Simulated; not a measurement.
Single-point calculation, with input and output: LiB$_{4}$N$_{4}$ (charge +1)

The run: single-point calculation of LiB$_{4}$N$_{4}$ (defect cell, 9 atoms in the cell, total charge +1). Method and program: DFT PBE+D3(BJ), scalar-relativistic, plane waves, PAW, PAW set soft_1, no spin polarisation.

The structure derives from a Materials Project entry. Figures and captions count atoms from 1; the log counts them from 0 in places.

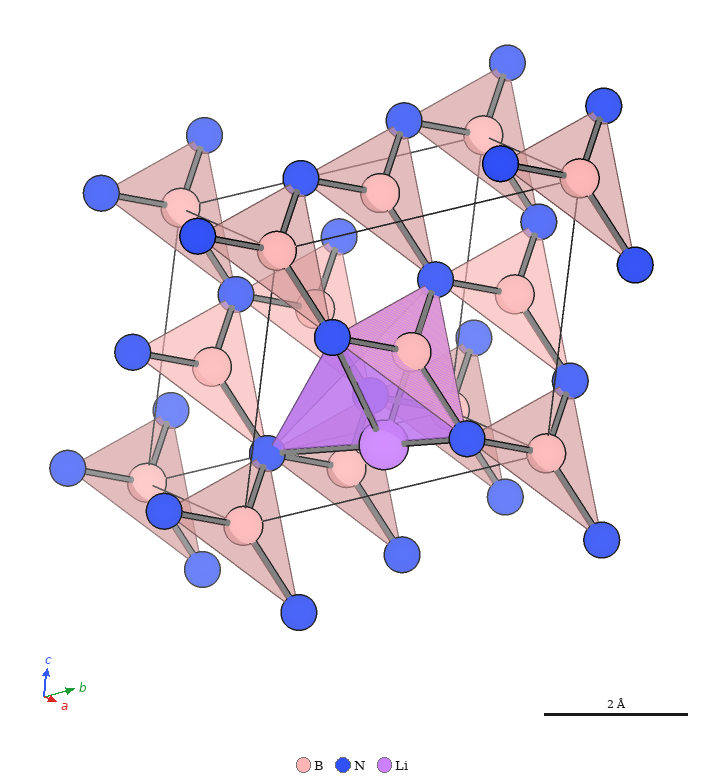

**Figure 1.** The input geometry (polyhedral view of the cell of the calculation, seen slightly off an axis; polyhedra are completed across the faces of the cell).

**Input**
```yaml
crystal:
  lattice:
    - [2.5053910927, 1.4464882218, -3.2975238896]
    - [0.0, -2.8929764436, -3.2975238896]
    - [-2.5053910927, 1.4464882218, -3.2975238896]
  atoms:
    - { symbol: B, position: [0.0003046137, 0.5003046137, 0.5003046137] }
    - { symbol: B, position: [0.5003046137, 0.5003046137, 0.0003046137] }
    - { symbol: B, position: [0.5003046137, 0.0003046137, 0.5003046137] }
    - { symbol: B, position: [0.0003046137, 0.0003046137, 0.0003046137] }
    - { symbol: "N", position: [0.6672623863, 0.1672623863, 0.1672623863] }
    - { symbol: "N", position: [0.1672623863, 0.1672623863, 0.6672623863] }
    - { symbol: "N", position: [0.1672623863, 0.6672623863, 0.1672623863] }
    - { symbol: "N", position: [0.6672623863, 0.6672623863, 0.6672623863] }
    - { symbol: Li, position: [0.958929053, 0.458929053, 0.1672623863] }
total_charge: 1
basis:
  ecutwfc: 420
kpoints:
  mp_grid: { grid: [6, 6, 6] }
hamiltonian:
  xc: pbe
  pseudopotentials: { kind: paw, paw: { folder: soft_1 } }
  dispersion: d3bj
scf:
  occupations: { method: gaussian, width: 0.05 }
output:
  forces: true
  stress: true
  eigenvalues: true
  write_density: true
  write_potential: true
  elf: true
  volumetric_format: npy
```

Launch command:
```bash
dft run input.yaml --threads 4 --pin off --max-ram 8192MiB --backend cpu --events-out ev --progress --plain --runs-dir out
```

**The program's output**
```
Engine: dft, x86_64-unknown-linux-gnu
Pseudopotentials: kind: paw
Pseudopotential: B, paw, valence charge 3, recommended cutoff 420 eV (normal), [file]
Pseudopotential: N, paw, valence charge 5, recommended cutoff 420 eV (normal), [file]
Pseudopotential: Li, paw, valence charge 3, recommended cutoff 420 eV (normal), [file]
Functional definition: PBE
  parameter kappa = 0.804
  parameter beta = 0.06672455060314922
  exchange = pbe_x(kappa = kappa, mu = beta*pi^2/3)
  correlation = pbe_c(beta = beta)
Crystal: 9 atoms, lattice volume = 71.702 Å³
Basis set: ecut = 420 eV, 1421 PW (Γ), exchange–correlation on 60×60×60 points (8 copies of the dense FFT grid, shifted against one another)
Bands: 26, of which v1, the nominal top of the filled ones, is band 17 counted from 1 (16 counted from 0)
Symmetry: 2 space group operations
Space group: Cm (ITA 8), of the structure as read, at distance tolerance 4.2e-5 Å
k-points: 68 of 216 (time reversal used)
Non-local potential: B, projectors of the file, l = 0: 2, l = 1: 2, l = 2: 1
Non-local potential: N, projectors of the file, l = 0: 2, l = 1: 2, l = 2: 1
Non-local potential: Li, projectors of the file, l = 0: 3, l = 1: 2, l = 2: 1
PAW form: soft (Blöchl's): semilocal exchange-correlation on the pseudo side does not see the compensation charge
PAW one-centre angular grid: B, 110 points (default); XC on 64 Gauss nodes
PAW one-centre angular grid: N, 110 points (default); XC on 64 Gauss nodes
PAW one-centre angular grid: Li, 110 points (default); XC on 96 Gauss nodes
Initial density: superposition of atomic densities (chi_scale 0.1, normalization cell, long waves kept (reshape's long-wave potential 0.01 eV rms))
Initial wavefunctions: pseudopotential atomic-orbital guess
Functional: x = pbe(κ = 0.804, μ = 0.2195149727645171), c = pbe(β = 0.06672455060314922)
SCF iter   1: F=—  HF=-2389.706601 eV  |F-HF|=—  |Δ(HF+E_count)|=         —  Δρ=1.73e-1  dr2=2.21e1  ethr=3.10e-3  ⟨swp⟩=6.1  Hψ=9093  notcnv=0  defer=8
preconditioner: auto → none  [insulator: Δε(μ)=4.824 eV  Ē_g=17.183 eV  σ=0.050 eV  W_gap=1.00  n_scr=14 (ndim 8)  ℏωp=24.8 eV  f_vac=0.000  D(μ)=0.00/eV (n_scr^D=0)  ε∞_Penn≈3.1]
SCF iter   2: F=—  HF=-2381.974624 eV  |F-HF|=—  |Δ(HF+E_count)|=    7.73e0  Δρ=5.16e-2  dr2=1.45e0  ethr=3.10e-3  ⟨swp⟩=3.5  Hψ=4578  notcnv=0  defer=278
SCF iter   3: F=—  HF=-2381.581551 eV  |F-HF|=—  |Δ(HF+E_count)|=   3.93e-1  Δρ=1.51e-2  dr2=7.92e-2  ethr=3.10e-3  ⟨swp⟩=3.1  Hψ=3456  notcnv=0  defer=276
SCF iter   4: F=—  HF=-2381.584466 eV  |F-HF|=—  |Δ(HF+E_count)|=   2.92e-3  Δρ=1.75e-3  dr2=1.13e-3  ethr=2.33e-4  ⟨swp⟩=3.0  Hψ=3148  notcnv=0  defer=276
SCF iter   5: F=—  HF=-2381.585144 eV  |F-HF|=—  |Δ(HF+E_count)|=   6.78e-4  Δρ=2.34e-4  dr2=4.59e-5  ethr=3.33e-6  ⟨swp⟩=2.1  Hψ=2311  notcnv=0  defer=276
SCF iter   6: F=—  HF=-2381.585158 eV  |F-HF|=—  |Δ(HF+E_count)|=   1.36e-5  Δρ=5.17e-5  dr2=8.96e-7  ethr=1.35e-7  ⟨swp⟩=2.0  Hψ=2481  notcnv=0  defer=276
SCF iter   7: F=-2381.585159 eV  HF=-2381.585159 eV  |F-HF|=2.44e-8  |Δ(HF+E_count)|=   1.23e-6  Δρ=1.06e-5  dr2=6.36e-8  ethr=2.94e-10  ⟨swp⟩=16.7  Hψ=15562  notcnv=0
SCF 1 converged in 7 iterations: F = -2381.585159 eV  dr2 = 6.36e-8
  greatest PAW one-centre occupation: 1.000 electrons in one spin orbital (limit 2), on the Li atom at site 8 (counted from 0), in its partial waves of l = 0
SCF converged after 7 iterations
Free energy (F): -2381.585159 eV
Harris-Foulkes:  -2381.585159 eV  (|F-HF|=2.44e-8)
Internal energy: -2381.585159 eV  (E = F + TS)
E sigma→0 (E₀):  -2381.585159 eV
Fermi energy:    7.234807 eV
--- Per-component energies (eV) ---
  E_band       = -126.222717
  E_kinetic    = 737.436643
  E_local      = -1348.035154  (includes V_loc(G=0)·N_el)
  E_nonlocal   = 153.483060
  E_hartree    = 450.632438
  E_xc         = -370.901255
  E_vxc        = -457.692249  (∫ρ·V_xc dr)
  E_paw        = -852.251867  (= ΣΔE_a)
  E_vpaw       = -112.682831  (= ΣTr[D̂ρ^β])
  E_aug_tail   = 0.003943  (compensation charges beyond the density's cutoff)
  E_ewald      = -1150.412303
  E_disp       = -1.540664  (pairwise vdW)
  E_smearing   = -0.000000  (= −TS)
  E_closure    = -0.000000  (closes the sum)
  E_deformation_potential = 15.975603  (in the stress; not in F)
  Σ components = -2381.585159   (vs F -2381.585159, Δ=0.00e0)
--- Forces (eV/Å), atoms counted from 1 ---
  atom   1  B     -2.68828530     1.55208224    -5.63869881
  atom   2  B      0.35827112    -0.19653654     0.47002409
  atom   3  B     -0.27044408     0.15614096    -0.23882556
  atom   4  B      0.34934120    -0.21200362     0.47002409
  atom   5  N      0.16571019    -0.09567282    -0.31608172
  atom   6  N      0.01095473    -0.51270801     0.12974988
  atom   7  N      1.71563817    -0.99052416    -4.79887152
  atom   8  N      0.44949552     0.24686693     0.12974988
  atom   9  Li    -0.09066666     0.05234642     9.79282811
  max |Σ_I F_I| component: 1.02e-4 eV/Å
--- Stress (GPa, compression-positive) ---
       20.379940      -2.529977      -1.494925
       -2.529977      17.458574       0.863095
       -1.494890       0.863075      45.022308
  P = ⅓ Tr σ = 27.6203 GPa (276.203 kbar)
--- Band table (eV; the first three rows and the last of 68) ---
  k-point 0: bands = ["-38.7063", "-12.0984", "-9.2236", "-8.8160", "-8.7435", "-3.3309", "-3.2576", "-2.9776", "1.2899", "1.4312", "1.4611", "1.5617", "3.9280", "4.3259", "4.3419", "4.4708", "4.4981", "8.8789", "9.2636", "10.1758", "11.0978", "14.8863", "15.2157", "15.4384", "17.2503", "17.3598"]
  k-point 1: bands = ["-38.7063", "-11.9603", "-9.3676", "-9.0711", "-8.7671", "-3.0417", "-2.8995", "-2.6052", "1.0663", "1.1860", "1.3746", "1.6178", "3.5353", "3.8259", "4.0720", "4.3080", "4.3476", "9.3537", "9.6125", "10.8586", "11.4562", "15.0935", "15.7122", "15.7634", "17.2844", "17.8297"]
  k-point 2: bands = ["-38.7063", "-11.5560", "-10.0811", "-9.1960", "-8.8126", "-2.4918", "-2.2690", "-1.2642", "0.2319", "0.3693", "1.6016", "2.0287", "2.2948", "3.0299", "3.4415", "3.9761", "4.1284", "10.3140", "10.4075", "12.2866", "12.4961", "14.6896", "16.2300", "16.9840", "17.0670", "17.4817"]
  k-point 67: bands = ["-38.7059", "-11.9215", "-9.1627", "-8.9142", "-8.8157", "-3.4775", "-3.3941", "-3.1520", "-0.4253", "1.4369", "1.5525", "1.6367", "4.2801", "4.3359", "4.4412", "4.9327", "5.0936", "10.0331", "10.7584", "10.9169", "15.2191", "15.2431", "15.5899", "15.8371", "16.1007", "17.2010"]
```

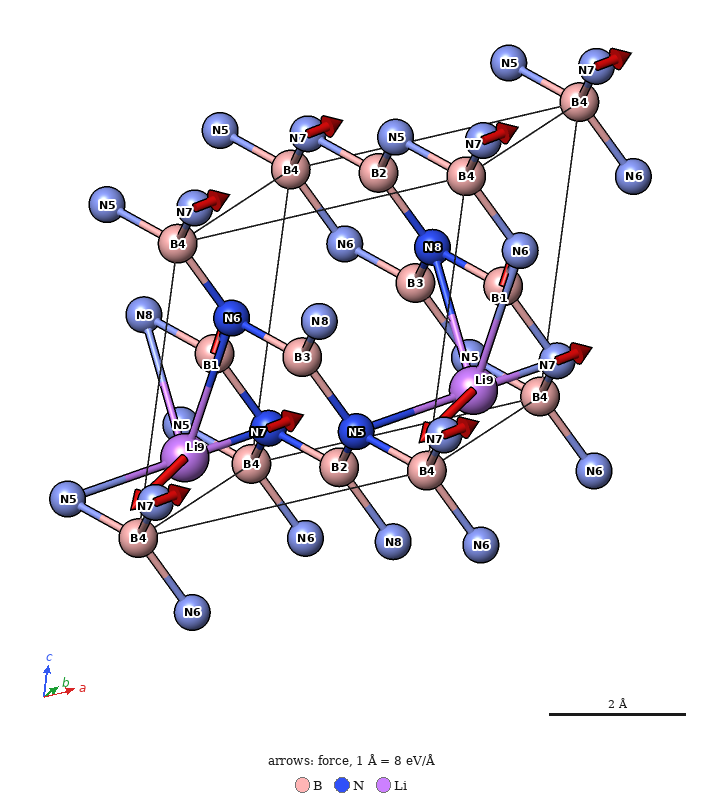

**Figure 2.** Forces on the atoms as red arrows (ball-and-stick view of the cell of the calculation, seen slightly off an axis; neighbours outside the cell are drawn fainter; atoms are numbered from 1 in the order of the input); the smallest are left out. The largest act on Li9 (9.79 eV/Å); B1 (6.44 eV/Å); N7 (5.19 eV/Å). The geometry is not a stationary point of this energy.

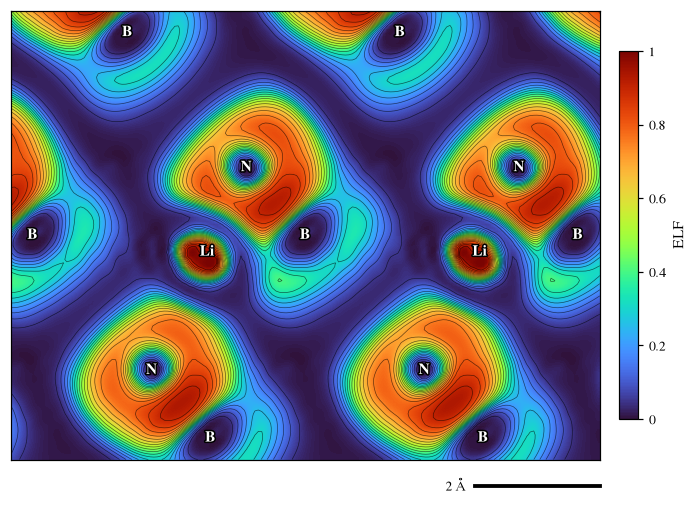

**Figure 3.** ELF on the (11̄0) plane of the calculation cell. Li–N (1.50 Å): the ELF is about 0.65 at the midpoint. The strong features right at Li lie inside the PAW spheres (semicore, d or f shells) and say nothing about bonding. Core electrons are frozen (PAW), so the fields are smoothed inside the atomic spheres.

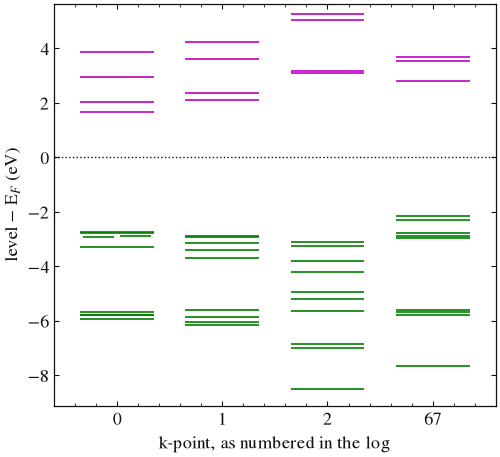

**Figure 4.** Kohn–Sham levels near the Fermi level (dotted) at the few k-points that the log prints; levels within 0.02 eV of each other stand side by side. Among these points the highest filled and lowest empty levels are 3.79 eV apart; the gap on the full mesh, 3.29 eV, has an edge at a point that isn't printed.

**Key numbers**

| quantity | value |
| --- | --- |
| outcome | converged |
| electrons treated | 34 |
| free energy | −2381.5852 eV |
| Fermi energy | 7.235 eV |
| gap on the k-point mesh | 3.29 eV |
| pressure | 27.62 GPa |
| largest force (length of the vector) | 9.793 eV/Å |
| hardware | 4 threads of AMD EPYC (Zen 5), 32 GiB of memory available, shared host |
| wall time | 1.4 s (CPU time 5.2 s) |
| peak memory | 0.48 GiB |
